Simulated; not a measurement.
# Fermi-contact shifts in FeCu2GeS4 (Briartite)

How far does Fe shift the 73Ge, 63Cu and 33S resonances of FeCu2GeS4 (Briartite) at 298 K?

Main program and level: unnamed code; DFT, PBEsol+U, plane-wave PAW, default files (PAW set soft_2), collinear spin, scalar-relativistic.

## Step 1: The structure

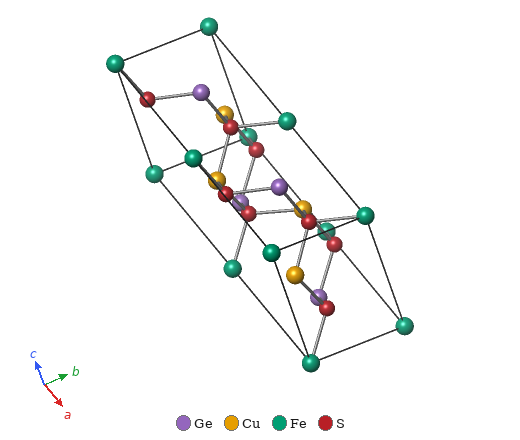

Start, viewed from a free direction; germanium purple, copper orange, iron teal, sulfur red. Bonds to atoms that aren't drawn are left out. Some periodic images of atoms are drawn too.

As a file:

```cif
data_structure
_symmetry_space_group_name_H-M 'P 1'
_symmetry_Int_Tables_number 1
_cell_length_a 10.6500
_cell_length_b 5.3250
_cell_length_c 6.4647
_cell_angle_alpha 114.321
_cell_angle_beta 114.321
_cell_angle_gamma 90.000
_cell_volume 298.02
loop_
_atom_site_label
_atom_site_type_symbol
_atom_site_fract_x
_atom_site_fract_y
_atom_site_fract_z
_atom_site_occupancy
Ge1 Ge 0.25000 0.50000 0.00000 1
Ge2 Ge 0.75000 0.50000 0.00000 1
Cu3 Cu 0.37500 0.25000 0.50000 1
Cu4 Cu 0.87500 0.25000 0.50000 1
Cu5 Cu 0.12500 0.75000 0.50000 1
Cu6 Cu 0.62500 0.75000 0.50000 1
Fe7 Fe 0.00000 0.00000 0.00000 1
Fe8 Fe 0.50000 0.00000 0.00000 1
S9 S 0.43537 0.38661 0.25735 1
S10 S 0.93537 0.38661 0.25735 1
S11 S 0.30669 0.61339 0.74265 1
S12 S 0.80669 0.61339 0.74265 1
S13 S 0.19331 0.87074 0.25735 1
S14 S 0.69331 0.87074 0.25735 1
S15 S 0.06463 0.12926 0.74265 1
S16 S 0.56463 0.12926 0.74265 1
```

The cell is an entry of the Crystallography Open Database; it need not be the form that is stable at ambient conditions. The run's cell holds 16 atoms, a multiple of the primitive cell, so that one ion can be reversed against another. The atoms were relaxed beforehand at this level of theory at fixed cell, with all moments parallel.

## Step 2: The ferromagnetic state

With all Fe moments parallel, the spin density at each nucleus is that of the fully magnetised paramagnet. A Hubbard U holds the open shell closer to the ion than the plain functional does, which changes how much spin reaches the ligands.

input.yaml

```yaml
crystal:
  lattice:
    - [10.65, 0.0, 0.0]
    - [0.0, 5.325, 0.0]
    - [-2.6625, -2.6625, 5.255]
  atoms:
    - { symbol: Ge, position: [0.25, 0.5000000519, 0.0] }
    - { symbol: Ge, position: [0.75, 0.5000000519, 0.0] }
    - { symbol: Cu, position: [0.3750000126, 0.2499999623, 0.4999999657] }
    - { symbol: Cu, position: [0.8750000126, 0.2499999623, 0.4999999657] }
    - { symbol: Cu, position: [0.1249999874, 0.7499999966, 0.5000000343] }
    - { symbol: Cu, position: [0.6249999874, 0.7499999966, 0.5000000343] }
    - { symbol: Fe, position: [0.0, -3.4e-08, 0.0], spin: 4.0 }
    - { symbol: Fe, position: [0.5, -3.4e-08, 0.0], spin: 4.0 }
    - { symbol: S, position: [0.4353682823, 0.3866103091, 0.2573468514] }
    - { symbol: S, position: [0.9353682823, 0.3866103091, 0.2573468514] }
    - { symbol: S, position: [0.3066948532, 0.6133896658, 0.7426530752] }
    - { symbol: S, position: [0.8066948532, 0.6133896658, 0.7426530752] }
    - { symbol: S, position: [0.1933051468, 0.8707365906, 0.2573469248] }
    - { symbol: S, position: [0.6933051468, 0.8707365906, 0.2573469248] }
    - { symbol: S, position: [0.0646317177, 0.1292634577, 0.7426531486] }
    - { symbol: S, position: [0.5646317177, 0.1292634577, 0.7426531486] }
magnetization:
  spin_polarized: true
kpoints:
  mp_grid: { grid: [3, 5, 5] }
scf:
  lower_state_search: "off"
  occupations: { method: fermi_dirac, width: 0.02 }
hamiltonian:
  xc: pbesol
  hubbard: [{ species: Fe, l: d, u_eff: 4 }]
output:
  efg:
    contact_densities: true
    quadrupole_moments_barn: { Ge: -0.196, Cu: -0.22, S: -0.0694 }
  forces: false
  write_density: true
  write_potential: true
  elf: true
  volumetric_format: npy
```

Command:

```sh
$ dft run input.yaml --threads 4 --pin off --max-ram 8192MiB --backend cpu --events-out ev --progress --plain --runs-dir out
```

Numbers of over 12 decimals in the logs are rounded to 6 here.

What it wrote:

```text
[a pick of lines, long numbers rounded; other set-up, energy and force rows are left out]
Functional definition: PBEsol
Crystal: 16 atoms, lattice volume = 298.018 Å³
Basis set: ecut = 420 eV, 5795 PW (Γ)
Symmetry: 4 space group operations
Magnetic group: BNS 121.327 (UNI 987), of the structure as read, at distance tolerance 6.7e-5 Å
k-points: 24 of 75 (time reversal used)
Functional: x = pbesol(κ = 0.804, μ = 0.123457), c = pbesol(β = 0.046)
SCF iter   1: F=—  HF=-50874.661320 eV  |F-HF|=—  |Δ(HF+E_count)|=         —  Δρ=3.12e-1 (↑2.02e-1 ↓3.12e-1)  dr2=7.09e2  dr2_m=3.35e1  M=0.339 μB ∫|m|=0.973 μB  β_m=0.30  ethr=3.10e-3  ⟨swp⟩=6.0  Hψ=20909  notcnv=0  defer=31
preconditioner: auto → Kerker (q_TF=auto, 2.518 Å⁻¹)  [metal: Δε(μ)=0.005 eV  Ē_g=11.458 eV  σ=0.020 eV  W_gap=0.07  n_scr=78 (ndim 8)  ℏωp=25.1 eV  f_vac=0.000  D(μ)=19.53/eV (n_scr^D=208)]
SCF iter   2: F=—  HF=-50881.125593 eV  |F-HF|=—  |Δ(HF+E_count)|=    6.46e0  Δρ=1.41e-1 (↑1.41e-1 ↓1.39e-1)  dr2=1.56e2  dr2_m=2.61e-1  M=8.386 μB ∫|m|=9.822 μB  β_m=0.30  ethr=3.10e-3  ⟨swp⟩=4.5  Hψ=17131  notcnv=0  defer=641
SCF iter   3: F=—  HF=-50844.182743 eV  |F-HF|=—  |Δ(HF+E_count)|=    3.69e1  Δρ=6.86e-2 (↑5.46e-2 ↓6.86e-2)  dr2=3.20e1  dr2_m=3.86e-1  M=8.187 μB ∫|m|=9.368 μB  β_m=0.30  ethr=3.10e-3  ⟨swp⟩=3.4  Hψ=13411  notcnv=0  defer=715
SCF iter   4: F=—  HF=-50841.183186 eV  |F-HF|=—  |Δ(HF+E_count)|=    3.00e0  Δρ=7.41e-2 (↑2.01e-2 ↓7.41e-2)  dr2=2.62e1  dr2_m=2.71e0  M=7.012 μB ∫|m|=7.104 μB  β_m=0.30  ethr=3.10e-3  ⟨swp⟩=3.1  Hψ=11679  notcnv=0  defer=724
SCF iter   5: F=—  HF=-50840.324920 eV  |F-HF|=—  |Δ(HF+E_count)|=   8.58e-1  Δρ=2.30e-2 (↑9.92e-3 ↓2.30e-2)  dr2=1.31e0  dr2_m=4.27e-1  M=8.000 μB ∫|m|=8.140 μB  β_m=0.30  ethr=3.10e-3  ⟨swp⟩=2.3  Hψ=8240  notcnv=0  defer=700
SCF iter   6: F=—  HF=-50840.991464 eV  |F-HF|=—  |Δ(HF+E_count)|=   6.67e-1  Δρ=1.62e-2 (↑1.50e-2 ↓1.62e-2)  dr2=2.02e0  dr2_m=1.58e-1  M=8.000 μB ∫|m|=8.213 μB  β_m=0.30  ethr=7.10e-4  ⟨swp⟩=3.0  Hψ=10605  notcnv=0  defer=732
SCF iter   7: F=—  HF=-50841.146342 eV  |F-HF|=—  |Δ(HF+E_count)|=   1.55e-1  Δρ=9.95e-3 (↑9.95e-3 ↓8.44e-3)  dr2=6.34e-1  dr2_m=1.10e-1  M=8.000 μB ∫|m|=8.150 μB  β_m=0.30  ethr=7.10e-4  ⟨swp⟩=2.2  Hψ=6387  notcnv=0  defer=732
SCF iter   8: F=—  HF=-50841.315699 eV  |F-HF|=—  |Δ(HF+E_count)|=   1.69e-1  Δρ=7.09e-3 (↑7.09e-3 ↓5.62e-3)  dr2=1.91e-1  dr2_m=7.33e-2  M=8.000 μB ∫|m|=8.117 μB  β_m=0.30  ethr=3.44e-4  ⟨swp⟩=2.1  Hψ=6716  notcnv=0  defer=729
SCF iter   9: F=—  HF=-50841.413067 eV  |F-HF|=—  |Δ(HF+E_count)|=   9.74e-2  Δρ=5.35e-3 (↑4.51e-3 ↓5.35e-3)  dr2=3.86e-2  dr2_m=4.90e-2  M=8.000 μB ∫|m|=8.095 μB  β_m=0.42  ethr=1.04e-4  ⟨swp⟩=2.7  Hψ=8074  notcnv=0  defer=722
SCF iter  10: F=—  HF=-50841.507851 eV  |F-HF|=—  |Δ(HF+E_count)|=   9.48e-2  Δρ=3.14e-3 (↑2.59e-3 ↓3.14e-3)  dr2=1.04e-2  dr2_m=2.13e-2  M=8.000 μB ∫|m|=8.087 μB  β_m=0.66  ethr=2.10e-5  ⟨swp⟩=2.0  Hψ=7950  notcnv=0  defer=722
SCF iter  11: F=—  HF=-50841.579516 eV  |F-HF|=—  |Δ(HF+E_count)|=   7.17e-2  Δρ=1.61e-3 (↑1.61e-3 ↓1.44e-3)  dr2=1.92e-2  dr2_m=1.52e-4  M=8.000 μB ∫|m|=8.079 μB  β_m=0.54  ethr=5.67e-6  ⟨swp⟩=2.7  Hψ=10171  notcnv=0  defer=722
SCF iter  12: F=—  HF=-50841.575013 eV  |F-HF|=—  |Δ(HF+E_count)|=   4.50e-3  Δρ=2.79e-4 (↑2.30e-4 ↓2.79e-4)  dr2=8.73e-4  dr2_m=4.25e-5  M=8.000 μB ∫|m|=8.076 μB  β_m=0.75  ethr=5.67e-6  ⟨swp⟩=2.4  Hψ=9779  notcnv=0  defer=725
SCF iter  13: F=—  HF=-50841.575370 eV  |F-HF|=—  |Δ(HF+E_count)|=   3.58e-4  Δρ=1.93e-4 (↑1.50e-4 ↓1.93e-4)  dr2=3.55e-4  dr2_m=2.62e-5  M=8.000 μB ∫|m|=8.075 μB  β_m=0.87  ethr=4.74e-7  ⟨swp⟩=2.1  Hψ=7170  notcnv=0  defer=725
SCF iter  14: F=—  HF=-50841.575443 eV  |F-HF|=—  |Δ(HF+E_count)|=   7.21e-5  Δρ=1.03e-4 (↑9.78e-5 ↓1.03e-4)  dr2=1.14e-4  dr2_m=1.65e-6  M=8.000 μB ∫|m|=8.075 μB  β_m=0.85  ethr=1.93e-7  ⟨swp⟩=2.1  Hψ=7197  notcnv=0  defer=725
SCF iter  15: F=—  HF=-50841.575440 eV  |F-HF|=—  |Δ(HF+E_count)|=   2.44e-6  Δρ=4.69e-5 (↑3.39e-5 ↓4.69e-5)  dr2=1.69e-5  dr2_m=5.65e-7  M=8.000 μB ∫|m|=8.075 μB  β_m=0.79  ethr=6.21e-8  ⟨swp⟩=2.0  Hψ=8143  notcnv=0  defer=725
SCF iter  16: F=—  HF=-50841.575676 eV  |F-HF|=—  |Δ(HF+E_count)|=   2.36e-4  Δρ=4.04e-5 (↑3.26e-5 ↓4.04e-5)  dr2=1.33e-5  dr2_m=7.76e-8  M=8.000 μB ∫|m|=8.075 μB  β_m=0.89  ethr=9.16e-9  ⟨swp⟩=2.0  Hψ=6485  notcnv=0  defer=725
SCF iter  17: F=—  HF=-50841.575676 eV  |F-HF|=—  |Δ(HF+E_count)|=   4.21e-7  Δρ=6.13e-6 (↑5.28e-6 ↓6.13e-6)  dr2=6.25e-7  dr2_m=2.16e-8  M=8.000 μB ∫|m|=8.075 μB  β_m=0.95  ethr=7.22e-9  ⟨swp⟩=2.0  Hψ=6347  notcnv=0  defer=725
SCF iter  18: F=—  HF=-50841.575676 eV  |F-HF|=—  |Δ(HF+E_count)|=   1.53e-7  Δρ=3.82e-6 (↑2.20e-6 ↓3.82e-6)  dr2=1.52e-7  dr2_m=9.87e-9  M=8.000 μB ∫|m|=8.075 μB  β_m=0.97  ethr=3.40e-10  ⟨swp⟩=2.2  Hψ=6258  notcnv=0  defer=725
SCF iter  19: F=-50841.575676 eV  HF=-50841.575676 eV  |F-HF|=3.23e-8  |Δ(HF+E_count)|=   7.69e-8  Δρ=3.85e-6 (↑2.38e-6 ↓3.85e-6)  dr2=6.23e-8  dr2_m=4.99e-9  M=8.000 μB ∫|m|=8.075 μB  ethr=5.43e-11  ⟨swp⟩=9.8  Hψ=19616  notcnv=0
SCF 1 converged in 19 iterations: F = -50841.575676 eV  dr2 = 6.23e-8
SCF converged after 19 iterations
Magnetization: 8.0000 μB (96.0000 up, 88.0000 down)
Absolute magnetization: 8.0757 μB (∫|ρ↑−ρ↓|, with the PAW one-centre terms)
Per-site moments (μB) at R_I (Å): [(0.00627141, 0.936279), (0.00627141, 0.936279), (0.051399, 0.938291), (0.051399, 0.938291), (0.051399, 0.938291), (0.051399, 0.938291), (3.353915, 0.976323), (3.353915, 0.976323), (0.033592, 0.936279), (0.033592, 0.936279), (0.033596, 0.936279), (0.033596, 0.936279), (0.033596, 0.936279), (0.033596, 0.936279), (0.033592, 0.936279), (0.033592, 0.936279)]
Free energy (F): -50841.575676 eV
Fermi energy:    8.822026 eV
--- PAW observables at the nuclei: V_zz in 10²¹ V/m², potentials from the cell's mean, atoms counted from 1 ---
  atom   1  Ge V_zz =    +0.231947   η = 0.0022   by run symmetry: allowed   C_q = -1.0993 MHz
            electrostatic potential = -4319.815164 V   contact ρ = 209845.269165 e/Å³   contact ρ_s (e/Å³): all electrons +0.037398, valence +0.037355
  atom   2  Ge V_zz =    +0.231947   η = 0.0022   by run symmetry: allowed   C_q = -1.0993 MHz
            electrostatic potential = -4319.815164 V   contact ρ = 209845.269165 e/Å³   contact ρ_s (e/Å³): all electrons +0.037398, valence +0.037355
  atom   3  Cu V_zz =    -1.044810   η = 0.0013   by run symmetry: allowed   C_q = +5.5579 MHz
            electrostatic potential = -3754.751965 V   contact ρ = 147245.922248 e/Å³   contact ρ_s (e/Å³): all electrons +0.407380, valence +0.551254
  atom   4  Cu V_zz =    -1.044810   η = 0.0013   by run symmetry: allowed   C_q = +5.5579 MHz
            electrostatic potential = -3754.751965 V   contact ρ = 147245.922248 e/Å³   contact ρ_s (e/Å³): all electrons +0.407380, valence +0.551254
  atom   5  Cu V_zz =    -1.044810   η = 0.0013   by run symmetry: allowed   C_q = +5.5579 MHz
            electrostatic potential = -3754.751965 V   contact ρ = 147245.922248 e/Å³   contact ρ_s (e/Å³): all electrons +0.407380, valence +0.551254
  atom   6  Cu V_zz =    -1.044810   η = 0.0013   by run symmetry: allowed   C_q = +5.5579 MHz
            electrostatic potential = -3754.751965 V   contact ρ = 147245.922248 e/Å³   contact ρ_s (e/Å³): all electrons +0.407380, valence +0.551254
  atom   7  Fe V_zz =   -15.565804   η = 0.0040   by run symmetry: allowed
            electrostatic potential = -3202.111077 V   contact ρ = 100340.285868 e/Å³   contact ρ_s (e/Å³): all electrons -2.261230, valence +5.967294
  atom   8  Fe V_zz =   -15.565804   η = 0.0040   by run symmetry: allowed
            electrostatic potential = -3202.111077 V   contact ρ = 100340.285868 e/Å³   contact ρ_s (e/Å³): all electrons -2.261230, valence +5.967294
  atom   9  S  V_zz =   +12.206681   η = 0.0547   by run symmetry: allowed   C_q = -20.4838 MHz
            electrostatic potential = -1633.288517 V   contact ρ = 19699.395827 e/Å³   contact ρ_s (e/Å³): all electrons +0.500135, valence +0.508885
  atom  10  S  V_zz =   +12.206681   η = 0.0547   by run symmetry: allowed   C_q = -20.4838 MHz
            electrostatic potential = -1633.288517 V   contact ρ = 19699.395827 e/Å³   contact ρ_s (e/Å³): all electrons +0.500135, valence +0.508885
  atom  11  S  V_zz =   +12.205968   η = 0.0548   by run symmetry: allowed   C_q = -20.4826 MHz
            electrostatic potential = -1633.288533 V   contact ρ = 19699.395689 e/Å³   contact ρ_s (e/Å³): all electrons +0.500073, valence +0.508825
  atom  12  S  V_zz =   +12.205968   η = 0.0548   by run symmetry: allowed   C_q = -20.4826 MHz
            electrostatic potential = -1633.288533 V   contact ρ = 19699.395689 e/Å³   contact ρ_s (e/Å³): all electrons +0.500073, valence +0.508825
  atom  13  S  V_zz =   +12.205968   η = 0.0548   by run symmetry: allowed   C_q = -20.4826 MHz
            electrostatic potential = -1633.288533 V   contact ρ = 19699.395689 e/Å³   contact ρ_s (e/Å³): all electrons +0.500073, valence +0.508825
  atom  14  S  V_zz =   +12.205968   η = 0.0548   by run symmetry: allowed   C_q = -20.4826 MHz
            electrostatic potential = -1633.288533 V   contact ρ = 19699.395689 e/Å³   contact ρ_s (e/Å³): all electrons +0.500073, valence +0.508825
  atom  15  S  V_zz =   +12.206681   η = 0.0547   by run symmetry: allowed   C_q = -20.4838 MHz
            electrostatic potential = -1633.288517 V   contact ρ = 19699.395827 e/Å³   contact ρ_s (e/Å³): all electrons +0.500135, valence +0.508885
  atom  16  S  V_zz =   +12.206681   η = 0.0547   by run symmetry: allowed   C_q = -20.4838 MHz
            electrostatic potential = -1633.288517 V   contact ρ = 19699.395827 e/Å³   contact ρ_s (e/Å³): all electrons +0.500135, valence +0.508885
--- Band table (eV; the first three rows and the last of 48) ---
  k-point 0 ↑: bands = ["-103.1752", "-103.1752", "-103.1751", "-103.1751", "-81.0752", "-81.0752", "-60.7411", "-60.7411", "-60.7410", "-60.7410", "-60.7409", "-60.7409", "-60.7408", "-60.7408", "-60.6780", "-60.6779", "-60.6779", "-60.6779", "-47.6959", "-47.6959", "-47.6924", "-47.6924", "-46.3475", "-46.3475", "-17.0459", "-17.0458", "-17.0458", "-17.0458", "-17.0387", "-17.0386", "-17.0052", "-17.0052", "-16.999 [...]
  k-point 1 ↑: bands = ["-103.1752", "-103.1752", "-103.1751", "-103.1751", "-81.0752", "-81.0752", "-60.7411", "-60.7411", "-60.7410", "-60.7410", "-60.7409", "-60.7409", "-60.7408", "-60.7408", "-60.6780", "-60.6779", "-60.6779", "-60.6779", "-47.6959", "-47.6959", "-47.6924", "-47.6924", "-46.3475", "-46.3475", "-17.0459", "-17.0458", "-17.0458", "-17.0458", "-17.0387", "-17.0386", "-17.0052", "-17.0052", "-16.999 [...]
  k-point 2 ↑: bands = ["-103.1752", "-103.1751", "-103.1751", "-103.1751", "-81.0752", "-81.0752", "-60.7411", "-60.7411", "-60.7410", "-60.7410", "-60.7409", "-60.7409", "-60.7408", "-60.7408", "-60.6780", "-60.6779", "-60.6779", "-60.6779", "-47.6959", "-47.6959", "-47.6924", "-47.6924", "-46.3475", "-46.3475", "-17.0459", "-17.0458", "-17.0458", "-17.0458", "-17.0387", "-17.0387", "-17.0052", "-17.0052", "-16.999 [...]
  k-point 23 ↓: bands = ["-103.1154", "-103.1154", "-103.1154", "-103.1154", "-77.1789", "-77.1789", "-60.6818", "-60.6818", "-60.6818", "-60.6817", "-60.6816", "-60.6816", "-60.6816", "-60.6815", "-60.6216", "-60.6216", "-60.6216", "-60.6216", "-43.6157", "-43.6157", "-43.6145", "-43.6145", "-43.0654", "-43.0654", "-17.0425", "-17.0425", "-17.0425", "-17.0424", "-17.0362", "-17.0362", "-17.0015", "-17.0015", "-16.99 [...]
Occupation matrices written to <dir>
```

Wall time 1.9 min (4 threads of Arm Neoverse V1, shared host); peak memory 2 GiB; 7.2 min of CPU time.

The cell holds 8.00 μB on 2 Fe, so S = 2.00. The contact field is B = (2μ₀/3) μB ρ_s, 7.769 T for 1 e/Å³, and A_iso = γB/(2πS) sums over all ions. The valence part leaves out the polarisation of the shells that the files keep in the core (H has none; for Li and Na most or all inner electrons count as valence):

| site | atom | atoms in cell | links to Fe | field (T) | valence part (T) | A_iso (MHz) |
| --- | --- | --- | --- | --- | --- | --- |
| Ge | 1 | 2 | 4 Fe through links of 109° (4) | 0.291 | 0.290 | -0.216 |
| Cu | 3 | 4 | 4 Fe through links of 107° (4) | 3.17 | 4.28 | 17.9 |
| S | 9 | 8 | bonded to 1 Fe at 2.37 Å | 3.89 | 3.95 | 6.36 |

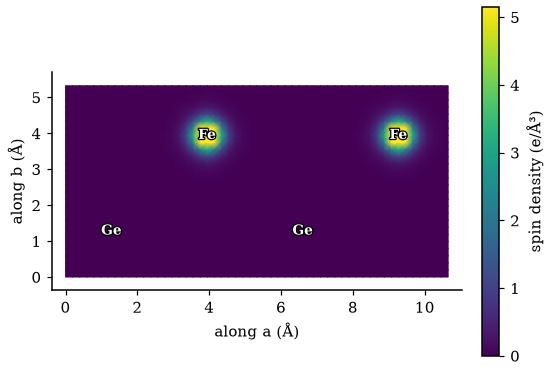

Spin density in the ab plane at fractional z = 0.000, with atoms of Ge and Fe within 0.2 Å of it. The map starts off the cell's origin, so that atoms lie inside it.

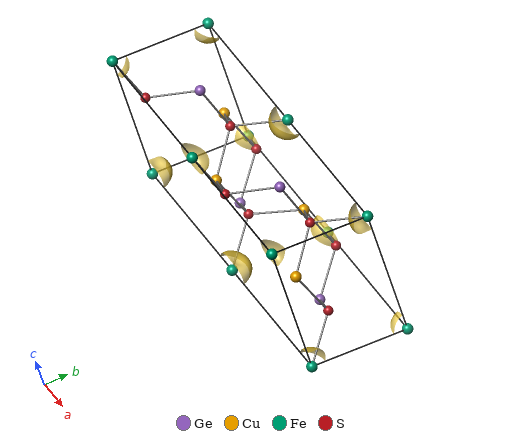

Surface of spin density = 0.38 e/Å³, which holds about 70 % of the integral of its size. Bonds to atoms that aren't drawn are left out.

(Continued in part 2 of 2.)

[Logs are printed without paths, hosts, clocks, repeated set-up lines and the standing remarks that a program may print on its own settings, such as how far it seeks lower states.]

[Hosts, paths, dates, database ids (printed as entryN), source tags and the programs' standing remarks are cut or masked in the printed files.]
